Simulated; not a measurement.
**Run report: C2H9FInN, molecular dynamics**

C2H9FInN, SMILES [CH3][In-]([CH3])([NH3+])[F], computed with RKS PBE-d3bjatm/def2-SVP.

The geometry comes from this level: PBE0-D4/def2-TZVP. Figures and captions count atoms from 1; the log counts them from 0 in places.

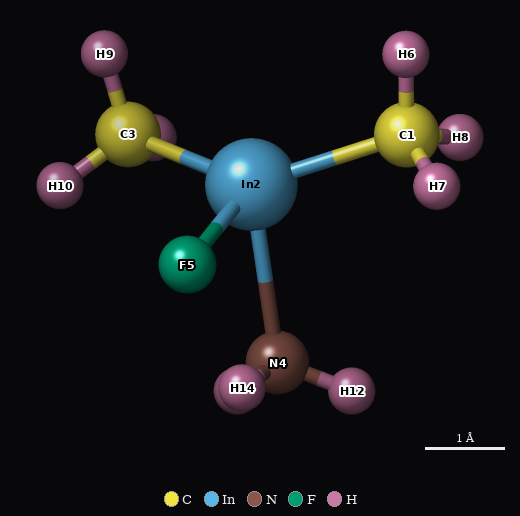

**Figure 1.** The input geometry (ball-and-stick view, seen at a tilt; atoms are numbered from 1 in the order of the input). Sticks mark near contacts.

Input
```yaml
crystal:
  periodic: [false, false, false]
  atoms:
    - {symbol: C, position_ang: [-1.985674, 1.047682, 0.111237]}
    - {symbol: In, position_ang: [0.090393, 0.508736, 0.076402]}
    - {symbol: C, position_ang: [1.676998, 0.192632, 1.485155]}
    - {symbol: N, position_ang: [0.087339, -1.510948, -1.171795]}
    - {symbol: F, position_ang: [0.887439, 1.079084, -1.694222]}
    - {symbol: H, position_ang: [-2.127742, 2.009482, 0.606040]}
    - {symbol: H, position_ang: [-2.349901, 1.129786, -0.913793]}
    - {symbol: H, position_ang: [-2.578276, 0.301078, 0.643321]}
    - {symbol: H, position_ang: [1.833098, 1.081037, 2.098680]}
    - {symbol: H, position_ang: [2.599213, -0.018177, 0.941884]}
    - {symbol: H, position_ang: [1.453343, -0.644108, 2.149656]}
    - {symbol: H, position_ang: [-0.801393, -1.910128, -1.446990]}
    - {symbol: H, position_ang: [0.703220, -2.260748, -0.882971]}
    - {symbol: H, position_ang: [0.499047, -1.034708, -1.973903]}
basis:
  gaussian: {orbitals: def2-SVP}
hamiltonian: {xc: {name: PBE}, dispersion: d3bjatm}
md: {timestep: 2 fs, n_steps: 30, ensemble: nvt_nose_hoover, temperature: 500, initial_velocities: maxwell_boltzmann, seed: 436}
```

Machine: 4 threads of Arm Neoverse V2, 23 GiB of memory available, shared host.

Launched with:
```bash
dft run in.yaml --threads 4 --pin off --events-out ev --progress --plain --max-ram 11315MiB
```

What the program printed
```
Functional definition: PBE
  name "PBE"
  cite "Perdew, Burke & Ernzerhof, Phys. Rev. Lett. 77, 3865 (1996) doi:10.1103/PhysRevLett.77.3865"
  parent pbe
  parameter kappa = 0.804
  parameter beta = 0.06672455060314922
  exchange = pbe_x(kappa = kappa, mu = beta*pi^2/3)
  correlation = pbe_c(beta = beta)
1474 factors; their error is unknown
mean field evaluation 1: about -11567.7796 eV, gradient 1.0e2 eV
mean field evaluation 2: about -11525.1698 eV, gradient 1.7e2 eV
mean field evaluation 4: about -11589.9904 eV, gradient 1.3e1 eV
mean field evaluation 8: about -11590.3269 eV, gradient 2.0e-1 eV
mean field evaluation 16: about -11590.2787 eV, gradient 2.2e-4 eV
mean field -11590.27867742 eV, -425.9348852220 hartree, gradient 1.2e-5 eV, S^2 0.000000; 0 other end points of the search recorded, 0 dependent functions left out
the calculation of the forces begins
reference -11590.27873249 eV, -425.9348872460 hartree; 29, 29 occupied and 98, 98 virtual orbitals, 1474 factors
md step     0: t =     0.00 fs  T =   500.0 K  F+E_penalty+E_count = -11590.52905004 eV  E_kin = 0.775560 eV  conserved = -11589.75349005 eV  (29 SCF iters)
these checks for a lower state are left out or cut short: starts, cluster_reference, orbital_swaps, neighbouring_geometries, increment
1474 factors; their error is unknown
mean field -11589.98446525 eV, -425.9240731244 hartree, gradient 2.0e-5 eV, S^2 0.000000; 0 other end points of the search recorded, 0 dependent functions left out
the calculation of the forces begins
reference -11589.98452004 eV, -425.9240751377 hartree; 29, 29 occupied and 98, 98 virtual orbitals, 1474 factors
md step     1: t =     2.00 fs  T =   377.2 K  F+E_penalty+E_count = -11590.23369868 eV  E_kin = 0.585108 eV  conserved = -11589.64860520 eV  (29 SCF iters, 3 dispersion substeps)
[... from here on the SCF iterations and repeated set-up lines of each step are left out, up to the last step ...]
md step     2: t =     4.00 fs  T =   303.3 K  F+E_penalty+E_count = -11590.11481937 eV  E_kin = 0.470436 eV  conserved = -11589.64450542 eV  (29 SCF iters, 3 dispersion substeps)
md step     3: t =     6.00 fs  T =   337.6 K  F+E_penalty+E_count = -11590.25980986 eV  E_kin = 0.523599 eV  conserved = -11589.73658538 eV  (29 SCF iters, 3 dispersion substeps)
md step     4: t =     8.00 fs  T =   199.0 K  F+E_penalty+E_count = -11589.90022942 eV  E_kin = 0.308597 eV  conserved = -11589.59233026 eV  (30 SCF iters, 3 dispersion substeps)
md step     5: t =    10.00 fs  T =   286.5 K  F+E_penalty+E_count = -11590.12989760 eV  E_kin = 0.444399 eV  conserved = -11589.68666988 eV  (29 SCF iters, 3 dispersion substeps)
md step     6: t =    12.00 fs  T =   158.5 K  F+E_penalty+E_count = -11589.85327517 eV  E_kin = 0.245802 eV  conserved = -11589.60919437 eV  (30 SCF iters, 3 dispersion substeps)
md step     7: t =    14.00 fs  T =   191.6 K  F+E_penalty+E_count = -11589.94612760 eV  E_kin = 0.297143 eV  conserved = -11589.65129129 eV  (30 SCF iters, 3 dispersion substeps)
md step     8: t =    16.00 fs  T =   187.5 K  F+E_penalty+E_count = -11589.90093973 eV  E_kin = 0.290877 eV  conserved = -11589.61314799 eV  (29 SCF iters, 3 dispersion substeps)
md step     9: t =    18.00 fs  T =   248.5 K  F+E_penalty+E_count = -11590.07356962 eV  E_kin = 0.385420 eV  conserved = -11589.69230452 eV  (30 SCF iters, 3 dispersion substeps)
md step    10: t =    20.00 fs  T =   301.7 K  F+E_penalty+E_count = -11590.12827399 eV  E_kin = 0.467907 eV  conserved = -11589.66604662 eV  (28 SCF iters, 3 dispersion substeps)
md step    11: t =    22.00 fs  T =   372.8 K  F+E_penalty+E_count = -11590.23826322 eV  E_kin = 0.578267 eV  conserved = -11589.66771432 eV  (29 SCF iters, 3 dispersion substeps)
md step    12: t =    24.00 fs  T =   380.8 K  F+E_penalty+E_count = -11590.27351359 eV  E_kin = 0.590596 eV  conserved = -11589.69304501 eV  (29 SCF iters, 3 dispersion substeps)
md step    13: t =    26.00 fs  T =   365.3 K  F+E_penalty+E_count = -11590.19984643 eV  E_kin = 0.566585 eV  conserved = -11589.64589792 eV  (30 SCF iters, 3 dispersion substeps)
md step    14: t =    28.00 fs  T =   381.5 K  F+E_penalty+E_count = -11590.23968910 eV  E_kin = 0.591702 eV  conserved = -11589.66326767 eV  (29 SCF iters, 3 dispersion substeps)
md step    15: t =    30.00 fs  T =   303.8 K  F+E_penalty+E_count = -11590.08158146 eV  E_kin = 0.471187 eV  conserved = -11589.62822069 eV  (30 SCF iters, 3 dispersion substeps)
md step    16: t =    32.00 fs  T =   324.1 K  F+E_penalty+E_count = -11590.15665576 eV  E_kin = 0.502643 eV  conserved = -11589.67433028 eV  (30 SCF iters, 3 dispersion substeps)
md step    17: t =    34.00 fs  T =   227.0 K  F+E_penalty+E_count = -11589.94425293 eV  E_kin = 0.352057 eV  conserved = -11589.61483488 eV  (29 SCF iters, 3 dispersion substeps)
md step    18: t =    36.00 fs  T =   199.1 K  F+E_penalty+E_count = -11589.95360036 eV  E_kin = 0.308765 eV  conserved = -11589.66942074 eV  (30 SCF iters, 3 dispersion substeps)
md step    19: t =    38.00 fs  T =   186.5 K  F+E_penalty+E_count = -11589.94096424 eV  E_kin = 0.289324 eV  conserved = -11589.67814150 eV  (29 SCF iters, 3 dispersion substeps)
md step    20: t =    40.00 fs  T =   167.4 K  F+E_penalty+E_count = -11589.86835965 eV  E_kin = 0.259605 eV  conserved = -11589.63716260 eV  (30 SCF iters, 3 dispersion substeps)
md step    21: t =    42.00 fs  T =   210.2 K  F+E_penalty+E_count = -11589.96667430 eV  E_kin = 0.326051 eV  conserved = -11589.67123427 eV  (30 SCF iters, 3 dispersion substeps)
md step    22: t =    44.00 fs  T =   258.3 K  F+E_penalty+E_count = -11590.04701080 eV  E_kin = 0.400704 eV  conserved = -11589.67983474 eV  (30 SCF iters, 3 dispersion substeps)
md step    23: t =    46.00 fs  T =   252.6 K  F+E_penalty+E_count = -11589.95226184 eV  E_kin = 0.391768 eV  conserved = -11589.59737141 eV  (29 SCF iters, 3 dispersion substeps)
md step    24: t =    48.00 fs  T =   335.0 K  F+E_penalty+E_count = -11590.13145237 eV  E_kin = 0.519565 eV  conserved = -11589.65281574 eV  (28 SCF iters, 3 dispersion substeps)
md step    25: t =    50.00 fs  T =   323.4 K  F+E_penalty+E_count = -11590.08125317 eV  E_kin = 0.501667 eV  conserved = -11589.62521543 eV  (29 SCF iters, 3 dispersion substeps)
md step    26: t =    52.00 fs  T =   385.6 K  F+E_penalty+E_count = -11590.18830130 eV  E_kin = 0.598035 eV  conserved = -11589.64113009 eV  (29 SCF iters, 3 dispersion substeps)
md step    27: t =    54.00 fs  T =   327.5 K  F+E_penalty+E_count = -11590.09007708 eV  E_kin = 0.508036 eV  conserved = -11589.63830258 eV  (28 SCF iters, 3 dispersion substeps)
md step    28: t =    56.00 fs  T =   291.4 K  F+E_penalty+E_count = -11590.08839292 eV  E_kin = 0.451935 eV  conserved = -11589.69755255 eV  (30 SCF iters, 3 dispersion substeps)
md step    29: t =    58.00 fs  T =   246.5 K  F+E_penalty+E_count = -11589.96676366 eV  E_kin = 0.382293 eV  conserved = -11589.64991783 eV  (30 SCF iters, 3 dispersion substeps)
these checks for a lower state are left out or cut short: starts, cluster_reference, orbital_swaps, neighbouring_geometries, increment
1474 factors; their error is unknown
mean field -11589.72723863 eV, -425.9146202202 hartree, gradient 1.0e-5 eV, S^2 0.000000; 0 other end points of the search recorded, 0 dependent functions left out
the calculation of the forces begins
reference -11589.72729375 eV, -425.9146222459 hartree; 29, 29 occupied and 98, 98 virtual orbitals, 1474 factors
1474 factors; their error is unknown
mean field evaluation 256: about -11589.3664 eV, gradient 1.4e1 eV
mean field -11589.72723863 eV, -425.9146202202 hartree, gradient 1.2e-5 eV, S^2 0.000000; 1 other end points of the search recorded, 0 dependent functions left out
the calculation of the forces begins
reference -11589.72729375 eV, -425.9146222459 hartree; 29, 29 occupied and 98, 98 virtual orbitals, 1474 factors
md step    30: t =    60.00 fs  T =   250.9 K  F+E_penalty+E_count = -11589.97754094 eV  E_kin = 0.389216 eV  conserved = -11589.65796392 eV  (29 SCF iters, 3 dispersion substeps)
```

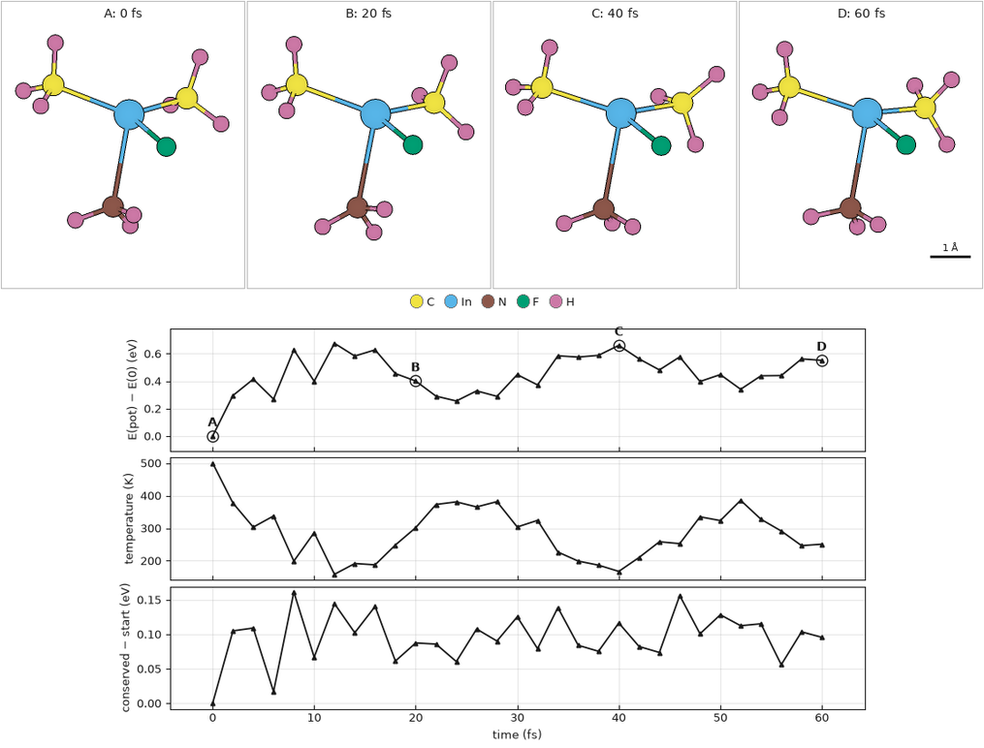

**Figure 2.** Frames of the molecular dynamics (ball-and-stick, seen at a tilt) above the curves, on which the letters mark them. The trajectory kept here has 31 frames over 60 fs. The temperature starts at 500 K, ranges from 158 to 500 K and averages 268 K over the second half. The potential energy ends 0.552 eV above its first value. The conserved quantity stays within 0.16 eV. After an unweighted best fit of the last frame on the first, the root-mean-square displacement is 0.35 Å, and H6 has moved furthest (0.67 Å).

```
Total energy: -11589.97759606 eV, -425.9238206864 hartree
Atom 0 at    -2.038864     0.865337    -0.012382 Å, force     0.229358     1.999562     0.646103 eV/Å
Atom 1 at     0.110756     0.544735     0.093736 Å, force    -0.659831    -0.759427    -0.136613 eV/Å
Atom 2 at     1.691426     0.087225     1.480329 Å, force    -0.874645    -1.333393    -0.250391 eV/Å
Atom 3 at    -0.006890    -1.574901    -1.166664 Å, force     2.065521     1.516165    -1.801665 eV/Å
Atom 4 at     0.869858     1.153679    -1.688060 Å, force     0.047420     0.033160    -0.032639 eV/Å
Atom 5 at    -1.878723     2.006833    -0.171875 Å, force    -0.910060    -1.196593     0.015143 eV/Å
Atom 6 at    -2.553754     0.433639    -0.885566 Å, force     0.144414    -0.034322    -0.178618 eV/Å
Atom 7 at    -2.672746     0.749830     0.912193 Å, force     0.525390    -0.033939    -0.443553 eV/Å
Atom 8 at     2.144424     0.880679     2.027082 Å, force     0.448654     1.196086     0.729675 eV/Å
Atom 9 at     2.419110    -0.324233     0.793058 Å, force     0.868922    -0.291336    -0.480880 eV/Å
Atom 10 at     1.410339    -0.749480     2.162964 Å, force    -0.111549     0.327550    -0.049428 eV/Å
Atom 11 at    -0.819830    -2.142226    -1.245978 Å, force    -1.525298    -0.617665    -0.210287 eV/Å
Atom 12 at     0.719862    -2.227584    -0.818224 Å, force     0.122828     0.332198    -0.541214 eV/Å
Atom 13 at     0.245110    -1.162941    -2.183107 Å, force    -0.371125    -1.138045     2.734366 eV/Å
Dipole moment:    -0.155479    -0.863148     0.149108 e Å
```

Trajectory as extended XYZ (Å, eV, eV/Å), 7 of the 31 frames kept, from step=0 to step=30
```
14
Properties=species:S:1:pos:R:3:forces:R:3 step=0 time_fs=0.0 energy=-11590.52905 temperature=500.0
C    -1.9857    1.0477    0.1112    0.1706  -0.0774   0.0033
In    0.0904    0.5087    0.0764   -0.0768   0.0434   0.2313
C     1.6770    0.1926    1.4852   -0.1476  -0.0028  -0.1164
N     0.0873   -1.5109   -1.1718   -0.1092   0.2337   0.4372
F     0.8874    1.0791   -1.6942    0.1681   0.0830  -0.3959
H    -2.1277    2.0095    0.6060   -0.0442   0.4962   0.2518
H    -2.3499    1.1298   -0.9138   -0.1796   0.0349  -0.5310
H    -2.5783    0.3011    0.6433   -0.2911  -0.3915   0.2690
H     1.8331    1.0810    2.0987    0.0634   0.4694   0.2958
H     2.5992   -0.0182    0.9419    0.4690  -0.1127  -0.2883
H     1.4533   -0.6441    2.1497   -0.1242  -0.4326   0.3285
H    -0.8014   -1.9101   -1.4470   -0.5742  -0.2520  -0.1909
H     0.7032   -2.2607   -0.8830    0.4082  -0.4810   0.1775
H     0.4990   -1.0347   -1.9739    0.2676   0.3894  -0.4720
14
Properties=species:S:1:pos:R:3:forces:R:3 step=5 time_fs=10.0 energy=-11590.12990 temperature=286.5
C    -2.0089    0.9688    0.0671    0.6311   1.1136   0.3617
In    0.0974    0.5195    0.0696   -0.6719  -0.6561   1.5471
C     1.6926    0.1829    1.5138   -0.7070  -0.2251  -0.9317
N     0.0485   -1.5463   -1.1398   -0.9162  -1.2172  -0.6257
F     0.8714    1.0962   -1.6535    0.4914   0.2415  -1.1489
H    -1.8303    1.9935    0.4563   -0.4977   0.2665   0.2337
H    -2.4581    1.1601   -0.9036   -0.1729  -0.2644  -0.7640
H    -2.7172    0.4934    0.7456   -0.1278  -0.4664   0.3302
H     2.0334    0.9741    2.1476    0.0549   1.1273   0.7605
H     2.5173   -0.0635    0.8661    0.9477  -0.3576  -0.6146
H     1.4549   -0.6921    2.1021   -0.2459  -0.6943   0.5653
H    -0.8179   -2.0354   -1.5513    1.3471   0.8299   0.8179
H     0.7887   -2.2623   -1.0222   -0.2926   0.1230   0.0374
H     0.3983   -0.9124   -1.8697    0.1595   0.1792  -0.5690
14
Properties=species:S:1:pos:R:3:forces:R:3 step=10 time_fs=20.0 energy=-11590.12827 temperature=301.7
C    -2.0328    0.9698    0.0380    0.6601   1.2361   0.8228
In    0.0993    0.5252    0.0744   -0.3896  -0.4576   1.3058
C     1.7269    0.1549    1.5179   -1.7452  -0.3870  -0.8921
N     0.0352   -1.5777   -1.1368   -1.1474  -2.0838  -0.6614
F     0.8776    1.1239   -1.6662    0.2350   0.0215  -0.7184
H    -1.9685    2.0467    0.3763   -0.3558  -0.3704  -0.4785
H    -2.4745    0.9090   -0.9575   -0.1400   0.0175  -0.4560
H    -2.6706    0.4982    0.7931   -0.0731  -0.5034   0.1840
H     1.9971    0.9536    2.1574    0.4267   1.4487   0.8543
H     2.5241   -0.1545    0.8922    1.5201  -0.3074  -0.9206
H     1.4469   -0.6944    2.1200   -0.3861  -0.7982   0.6229
H    -0.8761   -2.1066   -1.4865    2.1536   1.2795   0.9392
H     0.8172   -2.2967   -1.0917   -0.9777   0.8368  -0.0283
H     0.2913   -0.9211   -1.8864    0.2193   0.0677  -0.5737
14
Properties=species:S:1:pos:R:3:forces:R:3 step=15 time_fs=30.0 energy=-11590.08158 temperature=303.8
C    -2.0467    1.0159    0.0338    0.0978   0.2569  -0.2417
In    0.0984    0.5275    0.0889    0.4261   0.2091  -0.3828
C     1.7426    0.1063    1.4969   -1.9451  -0.1400  -0.7122
N     0.0353   -1.5956   -1.1615   -0.8012  -1.7027  -0.3848
F     0.8953    1.1525   -1.7136   -0.1982  -0.2846   0.2939
H    -2.4089    2.0912    0.0995    0.5010  -0.9266   0.3325
H    -2.3787    0.6379   -0.9454   -0.0084  -0.0287  -0.3938
H    -2.4900    0.3171    0.7609   -0.3859   0.3068   0.4157
H     1.9207    0.9922    2.0387    0.2065   1.7206   1.1605
H     2.6543   -0.1436    1.0324    1.5423  -0.6891  -1.1526
H     1.4179   -0.6638    2.1776   -0.2069  -0.7623   0.6371
H    -0.9443   -2.1105   -1.2680    2.5033   1.1241   0.1005
H     0.8231   -2.3316   -1.0493   -1.5566   1.2320  -0.1422
H     0.2481   -1.0713   -2.0477   -0.1747  -0.3153   0.4699
14
Properties=species:S:1:pos:R:3:forces:R:3 step=20 time_fs=40.0 energy=-11589.86836 temperature=167.4
C    -2.0523    1.0126    0.0075   -0.3092   0.0360   0.8832
In    0.1003    0.5313    0.1008    0.5497   0.3690  -1.2879
C     1.7360    0.0774    1.4770   -1.9922  -0.6593  -0.2347
N     0.0338   -1.5939   -1.1831   -0.5040  -1.1366  -0.8682
F     0.9040    1.1679   -1.7480   -0.4023  -0.3597   0.9061
H    -2.6157    2.0006    0.0390    1.0844  -0.5554  -0.2817
H    -2.2423    0.4614   -0.9221   -0.5270   0.0035  -0.3613
H    -2.4903    0.4304    0.8535   -0.0268  -0.0949  -0.2207
H     1.8282    0.9984    1.9734    0.5368   1.9258   1.0719
H     2.6508   -0.2107    1.0408    1.5796  -0.4015  -1.1098
H     1.4706   -0.6489    2.2409   -0.3580  -0.5706   0.3883
H    -0.9151   -2.1014   -1.1507    1.4364   0.7839  -0.2355
H     0.7590   -2.3517   -0.9318   -1.0246   1.3810  -0.6535
H     0.1833   -1.2270   -2.2011   -0.0429  -0.7211   2.0038
14
Properties=species:S:1:pos:R:3:forces:R:3 step=25 time_fs=50.0 energy=-11590.08125 temperature=323.4
C    -2.0499    0.9411    0.0021   -0.1634   1.1150  -0.0458
In    0.1060    0.5383    0.1024   -0.1166  -0.0739  -1.2965
C     1.7081    0.0701    1.4806   -1.4150  -0.5392  -0.2167
N     0.0071   -1.5884   -1.1813    1.9750   0.3629  -2.3007
F     0.8937    1.1660   -1.7384   -0.2617  -0.2032   0.8331
H    -2.2647    2.0707   -0.1443    0.2578  -1.4122   0.4349
H    -2.4166    0.4377   -0.9114    0.0218  -0.0816  -0.1166
H    -2.5982    0.5090    0.8742    0.1149   0.3669  -0.1653
H     1.9752    0.9706    1.9664    0.4160   1.5696   0.9772
H     2.5388   -0.2152    0.8809    1.2188  -0.6620  -0.8309
H     1.4502   -0.6865    2.2324   -0.0816  -0.2477   0.0889
H    -0.8983   -2.0722   -1.1637    0.1140  -0.2855  -0.1017
H     0.8028   -2.2353   -0.8973   -1.2352   0.5403  -0.2640
H     0.2589   -1.3218   -2.2551   -0.8447  -0.4495   3.0042
14
Properties=species:S:1:pos:R:3:forces:R:3 step=30 time_fs=60.0 energy=-11589.97754 temperature=250.9
C    -2.0389    0.8653   -0.0124    0.2294   1.9996   0.6461
In    0.1108    0.5447    0.0937   -0.6598  -0.7594  -0.1366
C     1.6914    0.0872    1.4803   -0.8746  -1.3334  -0.2504
N    -0.0069   -1.5749   -1.1667    2.0655   1.5162  -1.8017
F     0.8699    1.1537   -1.6881    0.0474   0.0332  -0.0326
H    -1.8787    2.0068   -0.1719   -0.9101  -1.1966   0.0151
H    -2.5538    0.4336   -0.8856    0.1444  -0.0343  -0.1786
H    -2.6727    0.7498    0.9122    0.5254  -0.0339  -0.4436
H     2.1444    0.8807    2.0271    0.4487   1.1961   0.7297
H     2.4191   -0.3242    0.7931    0.8689  -0.2913  -0.4809
H     1.4103   -0.7495    2.1630   -0.1115   0.3276  -0.0494
H    -0.8198   -2.1422   -1.2460   -1.5253  -0.6177  -0.2103
H     0.7199   -2.2276   -0.8182    0.1228   0.3322  -0.5412
H     0.2451   -1.1629   -2.1831   -0.3711  -1.1380   2.7344
```

Summary

```tsv
quantity	value
outcome	finished
mean temperature over the second half	268 K
trajectory	30 steps, 60 fs
ensemble	nvt_nose_hoover
temperature in the input	500 K
time step	2 fs
potential energy (last step)	−11589.9776 eV
mean-field energy (last step)	−11589.7273 eV
dispersion energy (last step)	−0.2503 eV
SCF solution under orbital rotations (last step)	stable
largest force (length of the vector) (last step)	3.132 eV/Å
dipole moment (last step)	4.27 D
wall time	42 s (CPU time 2.6 min)
peak memory	0.51 GiB
```

Remarks

So short a trajectory is not equilibrated. The temperature stays far from the 500 K of the thermostat over the second half: the run isn't equilibrated.
